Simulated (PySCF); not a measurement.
# Sr2 at other levels of theory, part 2 of 2

PySCF 2.14.0; each run moves one setting of the base script, with the edits that it forces. Earlier steps stand in the parts before.

## (6) Geometry optimisation

Run 4 changes step after the SCF: stability → optimize.

input.py

```python
from pyscf import gto, dft
from pyscf.geomopt.geometric_solver import optimize

mol = gto.M(
    atom='Sr 0 0 0; Sr 0 0 3.42',
    basis='lanl2dz',
    ecp={'Sr': 'lanl2dz'},
    charge=0,
    spin=0,
    verbose=4,
)
mf = dft.RKS(mol, xc='hcth407')
mf.kernel()
g = mf.nuc_grad_method()
g.grid_response = True
mol_eq = optimize(g.as_scanner(), maxsteps=30)
print('optimised geometry (angstrom)')
print(mol_eq.tostring('raw'))
print('orbital energies (hartree):', mf.mo_energy[..., max(0, mol.nelec[1]-3):mol.nelec[0]+3].round(4))
```

Run with:

```bash
$ python input.py
```

Output:

```text
[lines on the frontier levels of each cycle are left out]
PySCF version 2.14.0

[INPUT] verbose = 4
[INPUT] num. atoms = 2
[INPUT] num. electrons = 20
[INPUT] charge = 0
[INPUT] spin (= nelec alpha-beta = 2S) = 0
[INPUT] symmetry False subgroup None
[INPUT] Mole.unit = angstrom
[INPUT] Symbol           X                Y                Z      unit          X                Y                Z       unit  Magmom
[INPUT]  1 Sr     0.000000000000   0.000000000000   0.000000000000 AA    0.000000000000   0.000000000000   0.000000000000 Bohr   0.0
[INPUT]  2 Sr     0.000000000000   0.000000000000   3.420000000000 AA    0.000000000000   0.000000000000   6.462863346013 Bohr   0.0

nuclear repulsion = 15.4730178631579
number of shells = 10
number of NR pGTOs = 46
number of NR cGTOs = 24
basis = lanl2dz
ecp = {'Sr': 'lanl2dz'}

******** <class 'pyscf.dft.rks.RKS'> ********
method = RKS
initial guess = minao
damping factor = 0
level_shift factor = 0
DIIS = <class 'pyscf.scf.diis.CDIIS'>
diis_start_cycle = 1
diis_space = 8
diis_damp = 0
SCF conv_tol = 1e-09
SCF conv_tol_grad = None
SCF max_cycles = 50
direct_scf = True
direct_scf_tol = 1e-13
XC library pyscf.dft.libxc version 7.0.0
    S. Lehtola, C. Steigemann, M. J.T. Oliveira, and M. A.L. Marques.,  SoftwareX 7, 1–5 (2018)
XC functionals = hcth407
    A. D. Boese and N. C. Handy.,  J. Chem. Phys. 114, 5497 (2001)
radial grids:
    Treutler-Ahlrichs [JCP 102, 346 (1995); DOI:10.1063/1.469408] (M4) radial grids

becke partition: Becke, JCP 88, 2547 (1988); DOI:10.1063/1.454033
pruning grids: <function nwchem_prune>
grids dens level: 3
symmetrized grids: False
atomic radii adjust function: <function treutler_atomic_radii_adjust>
small_rho_cutoff = 0
Set gradient conv threshold to 3.16228e-05
Initial guess from minao.
tot grids = 43824
init E= -63.3173852161128
cycle= 1 E= -59.9896611571121  delta_E= 3.33  |g|= 1.65  |ddm|= 6.03
cycle= 2 E= -60.9793118811322  delta_E= -0.99  |g|= 0.382  |ddm|= 13.2
cycle= 3 E= -61.0649367083854  delta_E= -0.0856  |g|= 0.054  |ddm|= 10.5
cycle= 4 E= -61.0693181055322  delta_E= -0.00438  |g|= 0.0211  |ddm|= 1.86
cycle= 5 E= -61.0700862160234  delta_E= -0.000768  |g|= 0.000438  |ddm|= 0.736
cycle= 6 E= -61.0700868042432  delta_E= -5.88e-07  |g|= 5.2e-05  |ddm|= 0.0223
cycle= 7 E= -61.0700868075255  delta_E= -3.28e-09  |g|= 3.81e-06  |ddm|= 0.00145
cycle= 8 E= -61.070086807551  delta_E= -2.55e-11  |g|= 3.44e-07  |ddm|= 0.000175
Extra cycle  E= -61.0700868075509  delta_E= 8.53e-14  |g|= 2.12e-07  |ddm|= 2.15e-05
converged SCF energy = -61.0700868075509
Create scanner for <class 'pyscf.grad.rks.Gradients'>
Create scanner for <class 'pyscf.dft.rks.RKS'>
input.py

Current date and time:

#|     Arguments passed to driver run_optimizer():      |#
logIni                    <dir>
maxiter                   30
----------------------------------------------------------
Custom engine selected.
Bonds will be generated from interatomic distances less than 1.20 times sum of covalent radii
6 internal coordinates being used (instead of 6 Cartesians)
Internal coordinate system (atoms numbered from 1):
Distance 1-2
Translation-X 1-2
Translation-Y 1-2
Translation-Z 1-2
Rotation-A 1-2
Rotation-B 1-2
Rotation-C 1-2
> ===== Optimization Info: ====
> Job type: Energy minimization
> Maximum number of optimization cycles: 30
> Initial / maximum trust radius (Angstrom): 0.100 / 0.300
> Convergence Criteria:
> Will converge when all 5 criteria are reached:
>  |Delta-E| < 1.00e-06
>  RMS-Grad  < 3.00e-04
>  Max-Grad  < 4.50e-04
>  RMS-Disp  < 1.20e-03
>  Max-Disp  < 1.80e-03
> === End Optimization Info ===

Geometry optimization cycle 1
Cartesian coordinates (Angstrom)
 Atom        New coordinates             dX        dY        dZ
  Sr   0.000000   0.000000   0.000000    0.000000  0.000000  0.000000
  Sr   0.000000   0.000000   3.420000    0.000000  0.000000  0.000000

WARN: Mole.unit (angstrom) is changed to Bohr

New geometry
   1 Sr     0.000000000000   0.000000000000   0.000000000000 AA    0.000000000000   0.000000000000   0.000000000000 Bohr
   2 Sr     0.000000000000   0.000000000000   3.420000000000 AA    0.000000000000   0.000000000000   6.462863346013 Bohr

******** <class 'pyscf.scf.hf.RKS_Scanner'> ********
method = RKS_Scanner
initial guess = minao
damping factor = 0
level_shift factor = 0
DIIS = <class 'pyscf.scf.diis.CDIIS'>
diis_start_cycle = 1
diis_space = 8
diis_damp = 0
SCF conv_tol = 1e-09
SCF conv_tol_grad = None
SCF max_cycles = 50
direct_scf = True
direct_scf_tol = 1e-13
XC library pyscf.dft.libxc version 7.0.0
    S. Lehtola, C. Steigemann, M. J.T. Oliveira, and M. A.L. Marques.,  SoftwareX 7, 1–5 (2018)
XC functionals = hcth407
    A. D. Boese and N. C. Handy.,  J. Chem. Phys. 114, 5497 (2001)
radial grids:
    Treutler-Ahlrichs [JCP 102, 346 (1995); DOI:10.1063/1.469408] (M4) radial grids

becke partition: Becke, JCP 88, 2547 (1988); DOI:10.1063/1.454033
pruning grids: <function nwchem_prune>
grids dens level: 3
symmetrized grids: False
atomic radii adjust function: <function treutler_atomic_radii_adjust>
small_rho_cutoff = 0
Set gradient conv threshold to 3.16228e-05
tot grids = 43824
init E= -61.0700868075509
cycle= 1 E= -61.0700868075511  delta_E= -2.84e-13  |g|= 1.35e-07  |ddm|= 9.69e-06
Extra cycle  E= -61.0700868075509  delta_E= 2.13e-13  |g|= 8.55e-08  |ddm|= 6.62e-06
converged SCF energy = -61.0700868075509

******** <class 'pyscf.grad.rhf.Gradients_Scanner'> for <class 'pyscf.scf.hf.RKS_Scanner'> ********
unit = Eh/Bohr
grid_response = True
--------------- RKS_Scanner gradients ---------------
         x                y                z
0 Sr     0.0000000000    -0.0000000000     0.0441920379
1 Sr    -0.0000000000     0.0000000000    -0.0441920379
----------------------------------------------
cycle 1: E = -61.0700868076  dE = -61.0701  norm(grad) = 0.062497
Step    0 : Gradient = 4.419e-02/4.419e-02 (rms/max) Energy = -61.0700868076
Hessian Eigenvalues: 2.04274e-02 5.00000e-02 5.00000e-02 ... 5.00000e-02 5.00000e-02 5.00000e-02

Geometry optimization cycle 2
Cartesian coordinates (Angstrom)
 Atom        New coordinates             dX        dY        dZ
  Sr  -0.000000   0.000000  -0.100000   -0.000000  0.000000 -0.100000
  Sr   0.000000  -0.000000   3.520000    0.000000 -0.000000  0.100000
New geometry
   1 Sr    -0.000000000000   0.000000000000  -0.100000000003 AA   -0.000000000000   0.000000000000  -0.188972612463 Bohr
   2 Sr     0.000000000000  -0.000000000000   3.520000000003 AA    0.000000000000  -0.000000000000   6.651835958475 Bohr

******** <class 'pyscf.scf.hf.RKS_Scanner'> ********
method = RKS_Scanner
initial guess = minao
damping factor = 0
level_shift factor = 0
DIIS = <class 'pyscf.scf.diis.CDIIS'>
diis_start_cycle = 1
[... 373 lines left out ...]
   2 Sr     0.000000000000  -0.000000000000   4.441890625131 AA    0.000000000000  -0.000000000000   8.393956756771 Bohr

******** <class 'pyscf.scf.hf.RKS_Scanner'> ********
method = RKS_Scanner
initial guess = minao
damping factor = 0
level_shift factor = 0
DIIS = <class 'pyscf.scf.diis.CDIIS'>
diis_start_cycle = 1
diis_space = 8
diis_damp = 0
SCF conv_tol = 1e-09
SCF conv_tol_grad = None
SCF max_cycles = 50
direct_scf = True
direct_scf_tol = 1e-13
XC library pyscf.dft.libxc version 7.0.0
    S. Lehtola, C. Steigemann, M. J.T. Oliveira, and M. A.L. Marques.,  SoftwareX 7, 1–5 (2018)
XC functionals = hcth407
    A. D. Boese and N. C. Handy.,  J. Chem. Phys. 114, 5497 (2001)
radial grids:
    Treutler-Ahlrichs [JCP 102, 346 (1995); DOI:10.1063/1.469408] (M4) radial grids

becke partition: Becke, JCP 88, 2547 (1988); DOI:10.1063/1.454033
pruning grids: <function nwchem_prune>
grids dens level: 3
symmetrized grids: False
atomic radii adjust function: <function treutler_atomic_radii_adjust>
small_rho_cutoff = 0
Set gradient conv threshold to 3.16228e-05
tot grids = 43824
init E= -61.113609014313
cycle= 1 E= -61.1134770923696  delta_E= 0.000132  |g|= 0.000322  |ddm|= 0.0175
cycle= 2 E= -61.1134770685574  delta_E= 2.38e-08  |g|= 0.000312  |ddm|= 0.00495
cycle= 3 E= -61.1134772798788  delta_E= -2.11e-07  |g|= 2.25e-05  |ddm|= 0.00236
cycle= 4 E= -61.1134772808934  delta_E= -1.01e-09  |g|= 5.4e-07  |ddm|= 0.000145
cycle= 5 E= -61.1134772808936  delta_E= -1.71e-13  |g|= 4.09e-08  |ddm|= 1.82e-06
Extra cycle  E= -61.1134772808936  delta_E=    0  |g|= 4.19e-08  |ddm|= 6.24e-07
converged SCF energy = -61.1134772808936

******** <class 'pyscf.grad.rhf.Gradients_Scanner'> for <class 'pyscf.scf.hf.RKS_Scanner'> ********
unit = Eh/Bohr
grid_response = True
--------------- RKS_Scanner gradients ---------------
         x                y                z
0 Sr    -0.0000000000     0.0000000000     0.0000092494
1 Sr     0.0000000000    -0.0000000000    -0.0000092494
----------------------------------------------
cycle 10: E = -61.1134772809  dE = -2.27115e-06  norm(grad) = 1.30806e-05
Step    9 : Displace = 1.623e-02/1.623e-02 (rms/max) Trust = 3.000e-01 (=) Grad = 9.249e-06/9.249e-06 (rms/max) E (change) = -61.1134772809 (-2.271e-06) Quality = 1.129
Hessian Eigenvalues: 9.19140e-04 5.00000e-02 5.00000e-02 ... 5.00000e-02 5.00000e-02 5.00000e-02

Geometry optimization cycle 11
Cartesian coordinates (Angstrom)
 Atom        New coordinates             dX        dY        dZ
  Sr  -0.000000   0.000000  -1.024553    0.000000 -0.000000 -0.002663
  Sr   0.000000  -0.000000   4.444553   -0.000000  0.000000  0.002663
New geometry
   1 Sr    -0.000000000000   0.000000000000  -1.024553210523 AA   -0.000000000000   0.000000000000  -1.936124967933 Bohr
   2 Sr     0.000000000000  -0.000000000000   4.444553210523 AA    0.000000000000  -0.000000000000   8.398988313945 Bohr

******** <class 'pyscf.scf.hf.RKS_Scanner'> ********
method = RKS_Scanner
initial guess = minao
damping factor = 0
level_shift factor = 0
DIIS = <class 'pyscf.scf.diis.CDIIS'>
diis_start_cycle = 1
diis_space = 8
diis_damp = 0
SCF conv_tol = 1e-09
SCF conv_tol_grad = None
SCF max_cycles = 50
direct_scf = True
direct_scf_tol = 1e-13
XC library pyscf.dft.libxc version 7.0.0
    S. Lehtola, C. Steigemann, M. J.T. Oliveira, and M. A.L. Marques.,  SoftwareX 7, 1–5 (2018)
XC functionals = hcth407
    A. D. Boese and N. C. Handy.,  J. Chem. Phys. 114, 5497 (2001)
radial grids:
    Treutler-Ahlrichs [JCP 102, 346 (1995); DOI:10.1063/1.469408] (M4) radial grids

becke partition: Becke, JCP 88, 2547 (1988); DOI:10.1063/1.454033
pruning grids: <function nwchem_prune>
grids dens level: 3
symmetrized grids: False
atomic radii adjust function: <function treutler_atomic_radii_adjust>
small_rho_cutoff = 0
Set gradient conv threshold to 3.16228e-05
tot grids = 43824
init E= -61.1134979588938
cycle= 1 E= -61.1134773246905  delta_E= 2.06e-05  |g|= 5.23e-05  |ddm|= 0.00285
cycle= 2 E= -61.1134773240438  delta_E= 6.47e-10  |g|= 5.07e-05  |ddm|= 0.000801
cycle= 3 E= -61.1134773296477  delta_E= -5.6e-09  |g|= 3.57e-06  |ddm|= 0.000383
cycle= 4 E= -61.1134773296732  delta_E= -2.55e-11  |g|= 8.67e-08  |ddm|= 2.3e-05
Extra cycle  E= -61.1134773296733  delta_E= -2.84e-14  |g|= 3.25e-08  |ddm|= 4.14e-07
converged SCF energy = -61.1134773296733

******** <class 'pyscf.grad.rhf.Gradients_Scanner'> for <class 'pyscf.scf.hf.RKS_Scanner'> ********
unit = Eh/Bohr
grid_response = True
--------------- RKS_Scanner gradients ---------------
         x                y                z
0 Sr     0.0000000000    -0.0000000000     0.0000004678
1 Sr    -0.0000000000     0.0000000000    -0.0000004678
----------------------------------------------
cycle 11: E = -61.1134773297  dE = -4.87796e-08  norm(grad) = 6.6161e-07
Step   10 : Displace = 2.663e-03/2.663e-03 (rms/max) Trust = 3.000e-01 (=) Grad = 4.678e-07/4.678e-07 (rms/max) E (change) = -61.1134773297 (-4.878e-08) Quality = 1.048
Hessian Eigenvalues: 8.72651e-04 5.00000e-02 5.00000e-02 ... 5.00000e-02 5.00000e-02 5.00000e-02

Geometry optimization cycle 12
Cartesian coordinates (Angstrom)
 Atom        New coordinates             dX        dY        dZ
  Sr  -0.000000   0.000000  -1.024695   -0.000000  0.000000 -0.000142
  Sr   0.000000  -0.000000   4.444695    0.000000 -0.000000  0.000142
New geometry
   1 Sr    -0.000000000000   0.000000000000  -1.024695056672 AA   -0.000000000000   0.000000000000  -1.936393018306 Bohr
   2 Sr     0.000000000000  -0.000000000000   4.444695056672 AA    0.000000000000  -0.000000000000   8.399256364319 Bohr

******** <class 'pyscf.scf.hf.RKS_Scanner'> ********
method = RKS_Scanner
initial guess = minao
damping factor = 0
level_shift factor = 0
DIIS = <class 'pyscf.scf.diis.CDIIS'>
diis_start_cycle = 1
diis_space = 8
diis_damp = 0
SCF conv_tol = 1e-09
SCF conv_tol_grad = None
SCF max_cycles = 50
direct_scf = True
direct_scf_tol = 1e-13
XC library pyscf.dft.libxc version 7.0.0
    S. Lehtola, C. Steigemann, M. J.T. Oliveira, and M. A.L. Marques.,  SoftwareX 7, 1–5 (2018)
XC functionals = hcth407
    A. D. Boese and N. C. Handy.,  J. Chem. Phys. 114, 5497 (2001)
radial grids:
    Treutler-Ahlrichs [JCP 102, 346 (1995); DOI:10.1063/1.469408] (M4) radial grids

becke partition: Becke, JCP 88, 2547 (1988); DOI:10.1063/1.454033
pruning grids: <function nwchem_prune>
grids dens level: 3
symmetrized grids: False
atomic radii adjust function: <function treutler_atomic_radii_adjust>
small_rho_cutoff = 0
Set gradient conv threshold to 3.16228e-05
tot grids = 43824
init E= -61.1134784194214
cycle= 1 E= -61.1134773297856  delta_E= 1.09e-06  |g|= 2.75e-06  |ddm|= 0.000151
cycle= 2 E= -61.1134773297841  delta_E= 1.52e-12  |g|= 2.66e-06  |ddm|= 4.21e-05
Extra cycle  E= -61.1134773297807  delta_E= 3.4e-12  |g|= 2.91e-06  |ddm|= 3.95e-05
converged SCF energy = -61.1134773297807

******** <class 'pyscf.grad.rhf.Gradients_Scanner'> for <class 'pyscf.scf.hf.RKS_Scanner'> ********
unit = Eh/Bohr
grid_response = True
--------------- RKS_Scanner gradients ---------------
         x                y                z
0 Sr    -0.0000000000     0.0000000000     0.0000000569
1 Sr     0.0000000000    -0.0000000000    -0.0000000569
----------------------------------------------
cycle 12: E = -61.1134773298  dE = -1.07413e-10  norm(grad) = 8.04022e-08
Step   11 : Displace = 1.418e-04/1.418e-04 (rms/max) Trust = 3.000e-01 (=) Grad = 5.685e-08/5.685e-08 (rms/max) E (change) = -61.1134773298 (-1.074e-10) Quality = 0.857
Hessian Eigenvalues: 8.72651e-04 5.00000e-02 5.00000e-02 ... 5.00000e-02 5.00000e-02 5.00000e-02
Converged! =D

    #| If this code has benefited your research, please support us by citing: |#
    #| Wang, L.-P.; Song, C.C. (2016) "Geometry optimization made simple with |#
    #| translation and rotation coordinates", J. Chem, Phys. 144, 214108.     |#
    #|                                     |#
optimised geometry (angstrom)
Sr         -0.00000000        0.00000000       -1.02469506
Sr          0.00000000       -0.00000000        4.44469506
orbital energies (hartree): [-0.8751 -0.177  -0.112  -0.0779 -0.0779 -0.0563]
```

It took 8.4 s on 1 thread, shared host.

This run: at the starting geometry E(SCF) = -61.070087 Eh (no change), 8 cycles, optimised bond 5.469 Å in 12 steps (a long, weak bond or none); the optimisation lowers the energy by 1.181 eV.

Relaxation path:

```tsv
step	energy from step 1 (hartree)
1	0.000000
2	-0.014203
3	-0.027490
4	-0.037898
5	-0.041253
6	-0.042689
7	-0.043195
8	-0.043356
9	-0.043388
10	-0.043390
11	-0.043391
12	-0.043391
```

The bond:

```tsv
bond	before (Å)	after (Å)	change (Å)
Sr1–Sr2	3.420	5.469	+2.049
```

## (7) Comparison

This closing draws on all 2 parts.

```tsv
run	E(SCF) (hartree)	from base (eV)	cycles	gap (eV)	after the SCF
base	-61.070087	0	8	0.93	unstable: RHF/RKS -> UHF/UKS
b3pw91	-60.861258	not comparable	8	1.60	stable
MP2 (RHF)	-60.142912	not comparable	9	3.96	MP2 correlation -0.835 eV
m06l	-60.782272	not comparable	9	1.03	stable
geometry optimisation	-61.070087	0.0000	8	0.93	bond 5.469 Å, -1.181 eV
```

SCF columns refer to the geometry typed in the script.

Wall time on 1 thread, shared host, start-up included: base 2.7 s; b3pw91 2.6 s; MP2 (RHF) 0.65 s; m06l 5.2 s; geometry optimisation 8.4 s.

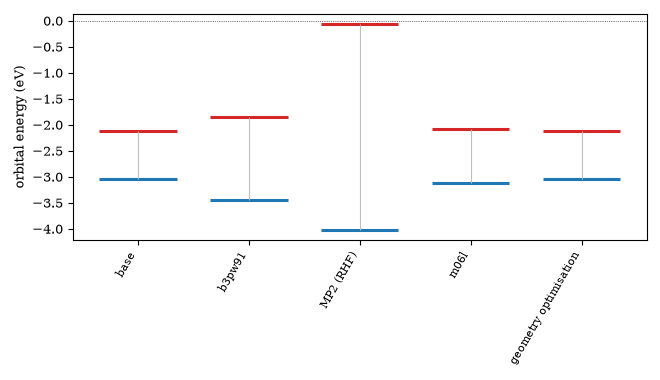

Highest filled (blue) and lowest empty (red) level of each run.

**Reading.** The gap between the frontier levels is 0.9 eV with hcth407 (0 % exact exchange) and 1.6 eV with b3pw91 (20 %): exact exchange opens it. A lower total energy from another functional means nothing by itself. The dearest run is “geometry optimisation”, at 8.4 s against 2.7 s.
